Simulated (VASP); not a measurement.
**NaB3: structure and properties in VASP**

Aim: relax NaB3, then compute properties on the relaxed cell. The steps: rough relaxation of the start cell, relaxing cell and atoms (SCAN + D3), density, ELF and potential (SCAN + D3), band structure (SCAN + D3), density of states (SCAN + D3) and bands along the symmetry lines (HSE06). The cell is invented: other elements were put on sites of a known structure type. It may not be a known or stable phase. Left out of this account: 1 further run (phonons: its modes failed a check).

Method: SCAN with D3; plane waves and PAW (Na_pv, B), in the first sound run; inputs show where later runs differ, in VASP 6.6.1.

### Step 1. Set-up

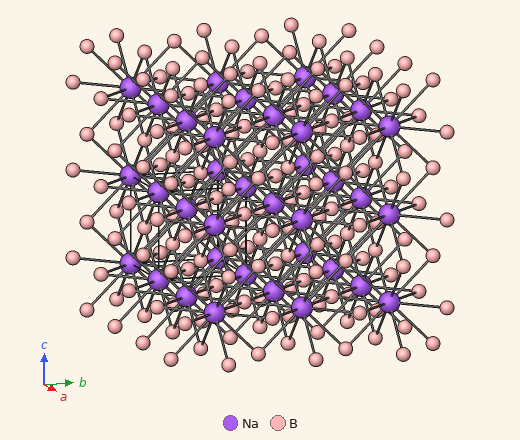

The starting structure, seen slightly off an axis (sodium purple, boron pink). 3×2×2 cells are drawn. Some periodic images of atoms are drawn too.

Coordinates:

```
Na B
1.0
     3.48247    0.00000    0.00000
     0.00000    3.48247    0.00000
     0.00000    0.00000    3.39720
Na B
1 3
Direct
  0.00000 0.00000 0.00000
  0.00000 0.50000 0.50000
  0.50000 0.00000 0.50000
  0.50000 0.50000 0.00000
```

### Step 2. Rough relaxation of the start cell

The start is only an estimate, so a cheap relaxation brings it near a minimum before any careful run. SCAN adds the kinetic-energy density; it is numerically more delicate than r2SCAN. A dispersion term adds the long-range attraction that semilocal functionals lack. D3 makes the C6 coefficients depend on coordination; zero damping switches the term off at short range.

Input file INCAR:

```
SYSTEM = NaB3
PREC = Normal
ENCUT = 420
EDIFF = 1E-05
NELM = 60
ISMEAR = -1
SIGMA = 0.05
LREAL = .FALSE.
ALGO = Normal
METAGGA = SCAN
IVDW = 11
LASPH = .TRUE.
NBANDS = 14
LORBIT = 11
LWAVE = .FALSE.
LCHARG = .FALSE.
KPAR = 2
IBRION = 2
NSW = 40
ISIF = 3
EDIFFG = -0.04
```

Input file POSCAR:

```
NaB3
1.0
    3.4824699000      0.0000000000      0.0000000000
    0.0000000000      3.4824699000      0.0000000000
    0.0000000000      0.0000000000      3.3972046100
Na B
1 3
Direct
    0.0000000000      0.0000000000      0.0000000000
    0.0000000000      0.5000000000      0.5000000000
    0.5000000000      0.0000000000      0.5000000000
    0.5000000000      0.5000000000      0.0000000000
```

Input file KPOINTS:

```
Automatic mesh
0
Gamma
5 5 5
0 0 0
```

The projector-augmented-wave data sets are Na_pv and B (PBE family, release 64).

Command:

```bash
$ mpirun -np 2 vasp_std
```

The log of the run:

```text
[banner, memory and clock lines left out]
running    2 mpi-ranks, on    1 nodes
 distrk:  each k-point on    1 cores,    2 groups
 distr:  one band on    1 cores,    1 groups

 POSCAR found type information on POSCAR NaB
 POSCAR found :  2 types and       4 ions
|                                                                             |
|               ----> ADVICE to this user running VASP <----                  |
|                                                                             |
|     You enforced a specific xc type in the INCAR file but a different       |
|     [... a line on the potential file left out ...]
|     I HOPE YOU KNOW WHAT YOU ARE DOING!                                     |
|                                                                             |

 LDA part: xc-table for (None), standard interpolation
 POSCAR, INCAR and KPOINTS ok, starting setup
 FFT: planning ... GRIDC
 FFT: planning ... GRID_SOFT
 FFT: planning ... GRID
 WAVECAR not read
 entering main loop
       N       E                     dE             d eps       ncg     rms          rms(c)
DAV:   1     0.621800065269E+02    0.62180E+02   -0.71717E+03   512   0.105E+03
DAV:   2    -0.175769552055E+02   -0.79757E+02   -0.73934E+02   606   0.263E+02
DAV:   3    -0.206667785912E+02   -0.30898E+01   -0.30349E+01   630   0.479E+01
DAV:   4    -0.207077177960E+02   -0.40939E-01   -0.40824E-01   578   0.558E+00
DAV:   5    -0.207085050826E+02   -0.78729E-03   -0.78669E-03   696   0.683E-01    0.184E+00
DAV:   6    -0.187011451369E+02    0.20074E+01   -0.35437E-01   516   0.672E+00    0.117E+00
DAV:   7    -0.187327136213E+02   -0.31568E-01   -0.85161E-02   540   0.377E+00    0.154E-01
DAV:   8    -0.187348110278E+02   -0.20974E-02   -0.47106E-03   684   0.693E-01    0.108E-01
DAV:   9    -0.187350590253E+02   -0.24800E-03   -0.13394E-03   552   0.608E-01    0.372E-02
DAV:  10    -0.187350674110E+02   -0.83857E-05   -0.13011E-04   600   0.125E-01    0.106E-02
DAV:  11    -0.187350827504E+02   -0.15339E-04   -0.24425E-05   600   0.921E-02    0.214E-03
DAV:  12    -0.187350820865E+02    0.66388E-06   -0.21228E-06   330   0.153E-02
   1 F= -.18911511E+02 E0= -.18906298E+02  d E =-.189115E+02
 curvature:   0.00 expect dE= 0.000E+00 dE for cont linesearch  0.000E+00
 trial: gam= 0.00000 g(F)=  0.000E+00 g(S)=  0.377E+00 ort = 0.000E+00 (trialstep = 0.100E+01)
 search vector abs. value=  0.377E+00
 bond charge predicted
       N       E                     dE             d eps       ncg     rms          rms(c)
DAV:   1    -0.194295430388E+02   -0.69446E+00   -0.17296E+01   612   0.714E+01    0.516E+00
DAV:   2    -0.191180216186E+02    0.31152E+00   -0.53905E-01   630   0.163E+01    0.275E+00
DAV:   3    -0.189851974668E+02    0.13282E+00   -0.18291E-01   636   0.105E+01    0.274E-01
DAV:   4    -0.189814477060E+02    0.37498E-02   -0.16842E-02   624   0.202E+00    0.438E-02
DAV:   5    -0.189814911149E+02   -0.43409E-04   -0.67814E-04   648   0.422E-01    0.207E-02
DAV:   6    -0.189815049681E+02   -0.13853E-04   -0.31537E-05   570   0.562E-02    0.612E-03
DAV:   7    -0.189815034871E+02    0.14810E-05   -0.28333E-06   360   0.181E-02
   2 F= -.19179653E+02 E0= -.19176124E+02  d E =-.268141E+00
[...]
3 F= -.19200028E+02 E0= -.19196446E+02  d E =-.288517E+00
[...]
4 F= -.19199988E+02 E0= -.19196387E+02  d E =-.288477E+00
[...]
5 F= -.19200253E+02 E0= -.19196660E+02  d E =-.288742E+00
 curvature:  -0.36 expect dE=-0.178E-02 dE for cont linesearch -0.478E-05
 ZBRENT: accuracy reached
 trial: gam= 0.00711 g(F)=  0.524E-66 g(S)=  0.491E-02 ort = 0.223E-02 (trialstep = 0.106E+01)
 search vector abs. value=  0.496E-02
 bond charge predicted
       N       E                     dE             d eps       ncg     rms          rms(c)
DAV:   1    -0.189985737032E+02   -0.39332E-02   -0.12538E-01   594   0.369E+00    0.330E-01
DAV:   2    -0.189978042115E+02    0.76949E-03   -0.23828E-03   600   0.436E-01    0.205E-01
DAV:   3    -0.189972921913E+02    0.51202E-03   -0.20497E-04   600   0.195E-01    0.911E-03
DAV:   4    -0.189972928600E+02   -0.66877E-06   -0.74656E-06   446   0.292E-02
   6 F= -.19202863E+02 E0= -.19199146E+02  d E =-.261026E-02
 trial-energy change:   -0.002610  1 .order   -0.002514   -0.005224    0.000197
 step:   1.0265(harm=  1.0229)  dis= 0.00000  next Energy=   -19.202867 (dE=-0.261E-02)
 reached required accuracy - stopping structural energy minimisation
```

Run time: 37 s. Hardware: 2 MPI ranks of Intel Xeon Platinum 8488C (Sapphire Rapids), shared host; peak memory 0.24 GiB; 69 s of CPU time.

Lines that name or quote the potential files are left out of all logs, and their timing lines are given in words.

OUTCAR, selected parts (step 2):

```text
ion  position               nearest neighbor table
   1  0.000  0.000  0.000-   2 2.43   3 2.43   2 2.43   3 2.43   2 2.43   2 2.43   3 2.43   3 2.43
                             4 2.46   4 2.46   4 2.46   4 2.46
   2  0.000  0.500  0.500-   1 2.43   1 2.43   1 2.43   1 2.43
   3  0.500  0.000  0.500-   1 2.43   1 2.43   1 2.43   1 2.43
   4  0.500  0.500  0.000-   1 2.46   1 2.46   1 2.46   1 2.46

  LATTYP: Found a simple tetragonal cell.
 ALAT       =     3.4824699000
 C/A-ratio  =     0.9755158573

 Subroutine GETGRP returns: Found 16 space group operations
 (whereof 16 operations were pure point group operations)

The static configuration has the point symmetry D_4h.

 Found     18 irreducible k-points:

   k-points           NKPTS =     18   k-points in BZ     NKDIM =     18   number of bands    NBANDS=     14

   dimension x,y,z NGX =    18 NGY =   18 NGZ =   18
   dimension x,y,z NGXF=    36 NGYF=   36 NGZF=   36

   ENCUT  =  420.0 eV  30.87 Ry    5.56 a.u.   5.82  5.82  5.68*2*pi/ulx,y,z

   NELECT =      16.0000    total number of electrons

 k-points in reciprocal lattice and weights: Automatic mesh
   0.00000000  0.00000000  0.00000000       0.008
   0.20000000  0.00000000  0.00000000       0.032
   0.40000000  0.00000000  0.00000000       0.032
   0.20000000  0.20000000  0.00000000       0.032
   0.40000000  0.20000000  0.00000000       0.064
   0.40000000  0.40000000  0.00000000       0.032
   0.00000000  0.00000000  0.20000000       0.016
   0.20000000  0.00000000  0.20000000       0.064
   0.40000000  0.00000000  0.20000000       0.064
[...]
0.40000000  0.20000000  0.40000000       0.128
   0.40000000  0.40000000  0.40000000       0.064

 Edisp (eV)   -0.20562

 average (electrostatic) potential at core
       1 -47.5064       2 -29.4353       3 -29.4353       4 -29.4380

 E-fermi :   5.4436

 k-point     1 :       0.0000    0.0000    0.0000
  band No.  band energies     occupation
    ...
      5       2.8162      2.00000
      6       2.8208      2.00000
      7       2.8208      2.00000
      8       4.7193      2.00000
      9       4.7243      2.00000
     10      10.8760      0.00000
     11      10.8760      0.00000
     12      10.8760      0.00000
     13      13.3026      0.00000
     14      15.2409      0.00000

 k-point     2 :       0.2000    0.0000    0.0000
  band No.  band energies     occupation
    ...
      4      -7.2728      2.00000
      5       0.0137      2.00000
      6       3.1970      2.00000
      7       3.2016      2.00000
      8       5.0859      1.99844
      9       7.2162      0.00000
     10       9.8130      0.00000
     11       9.8239      0.00000
     12       9.8255      0.00000
     13      13.9034      0.00000
    ...

 k-point     3 :       0.4000    0.0000    0.0000
  band No.  band energies     occupation
    ...
      3     -18.2159      2.00000
      4      -5.8369      2.00000
      5      -3.0143      2.00000
      6       4.1163      2.00000
      7       4.1210      2.00000
      8       6.1616      0.00000
      9       7.8567      0.00000
     10       7.8681      0.00000
     11       7.8711      0.00000
     12       9.3613      0.00000
    ...

 Edisp (eV)   -0.20557

  Total       0.03644     0.03644     0.00604     0.00000     0.00000     0.00000
  in kB       1.65465     1.65465     0.27443     0.00000     0.00000     0.00000
  external pressure =        1.19 kB  Pullay stress =        0.00 kB

  energy-cutoff  :      420.00
  volume of cell :       35.28
      direct lattice vectors                 reciprocal lattice vectors
     3.279622922 -0.000000000  0.000000000     0.304913102  0.000000000  0.000000000
     0.000000000  3.279622922 -0.000000000     0.000000000  0.304913102 -0.000000000
    -0.000000000  0.000000000  3.280410394    -0.000000000  0.000000000  0.304839907

 POSITION                                       TOTAL-FORCE (eV/Angst)
 -----------------------------------------------------------------------------------
     -0.00000      3.27962      3.28041        -0.000000      0.000000      0.000000
     -0.00000      1.63981      1.64021         0.000000     -0.000000      0.000000
      1.63981      0.00000      1.64021         0.000000     -0.000000      0.000000
      1.63981      1.63981      3.28041         0.000000     -0.000000      0.000000
 -----------------------------------------------------------------------------------
    total drift:                                0.000000      0.000000      0.000000

  FREE ENERGIE OF THE ION-ELECTRON SYSTEM (eV)
  ---------------------------------------------------
  free  energy   TOTEN  =       -19.2028634841 eV

  energy  without entropy=      -19.1954293063  energy(sigma->0) =      -19.19914640

 reached required accuracy - stopping structural energy minimisation

 total charge
# of ion       s       p       d       tot
------------------------------------------
    1        0.157   6.147   0.000   6.304
    2        0.706   0.840   0.000   1.546
    3        0.706   0.840   0.000   1.546
    4        0.706   0.840   0.000   1.546
--------------------------------------------------
tot          2.275   8.667   0.000  10.941

[... 3 further parts left out ...]
```

CONTCAR:

```
NaB3
   1.00000000000000
     3.2796229216236248   -0.0000000000000000    0.0000000000000000
     0.0000000000000000    3.2796229216236248   -0.0000000000000000
    -0.0000000000000000    0.0000000000000000    3.2804103936810565
  Na              B
     1     3
Direct
     0.0000000000000000    1.0000000000000000    1.0000000000000000
     0.0000000000000000    0.5000000000000000    0.5000000000000000
     0.5000000000000000    0.0000000000000000    0.5000000000000000
     0.5000000000000000    0.5000000000000000    1.0000000000000000
```

The k-mesh is coarse for a metal. This relaxation is a rough one on cheap settings, only to bring the start near its minimum. The PAW data sets were made with PBE, which is usual practice but a small mismatch for other functionals. After so large a change of volume the plane waves of the start cell no longer fit, so the final stress carries a basis-set error. Dispersion corrections of this kind ignore metallic screening and tend to overbind metals. The run keeps the 16 symmetry operations of its start, so it cannot find a distortion of lower symmetry.

Relaxation path:

```tsv
step	energy less that of the first step (eV)	largest force (eV/Å)	pressure (GPa)	volume (Å³)
1	0.0000	0.0000	-12.44	41.20
2	-0.2681	0.0000	-4.11	36.61
3	-0.2885	0.0000	-0.64	35.44
4	-0.2885	0.0000	0.65	35.16
5	-0.2887	0.0000	0.14	35.28
6	-0.2914	0.0000	0.12	35.28
```

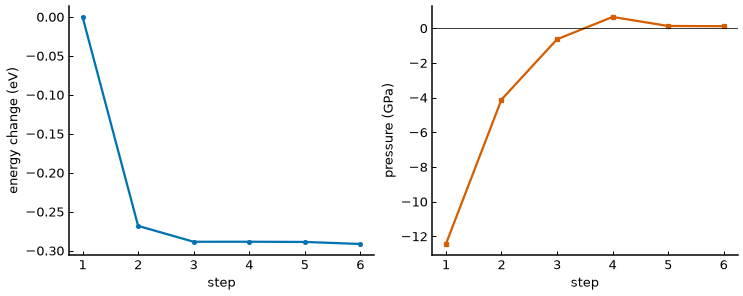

Energy and pressure along the relaxation.

```tsv
cell as run	before	after	change
a (Å)	3.482	3.280	-5.8 %
b (Å)	3.482	3.280	-5.8 %
c (Å)	3.397	3.280	-3.4 %
volume (Å³/atom)	10.30	8.82	-14.4 %
```

The relaxed structure:

```xyz
4
Lattice="3.2796 0.0000 0.0000 0.0000 3.2796 0.0000 0.0000 0.0000 3.2804" Properties=species:S:1:pos:R:3 pbc="T T T"
Na    0.0000    0.0000    0.0000
B     0.0000    1.6398    1.6402
B     1.6398    0.0000    1.6402
B     1.6398    1.6398    0.0000
```

Numbers from this step:

```
electrons                       : 16
bands                           : 14
irreducible k-points            : 18
symmetry operations             : 16
free energy (TOTEN)             : -19.20 eV
energy at zero smearing         : -19.20 eV
Fermi energy                    : 5.444 eV
pressure                        : 0.1195 GPa
metallic                        : yes
SCF cycles over all ionic steps : 37
```

It ends with forces that vanish by symmetry and a pressure of 0.12 GPa.

(Part 1 of 4 ends here.)

[Lines on the potential files, build, host, timing and source positions are cut from VASP's logs without a mark.]

[Logs are printed without paths, hosts, clocks, repeated set-up lines and the standing remarks that a program may print on its own settings, such as how far it seeks lower states.]

[Hosts, paths, dates, database ids (printed as entryN), source tags and the programs' standing remarks are cut or masked in the printed files.]

[A measured line is paired with the nearest computed mode of its activity, which favours agreement.]

[In band tables of VASP the shares of atoms and orbitals are scaled to a sum of 1 inside the atoms' spheres.]
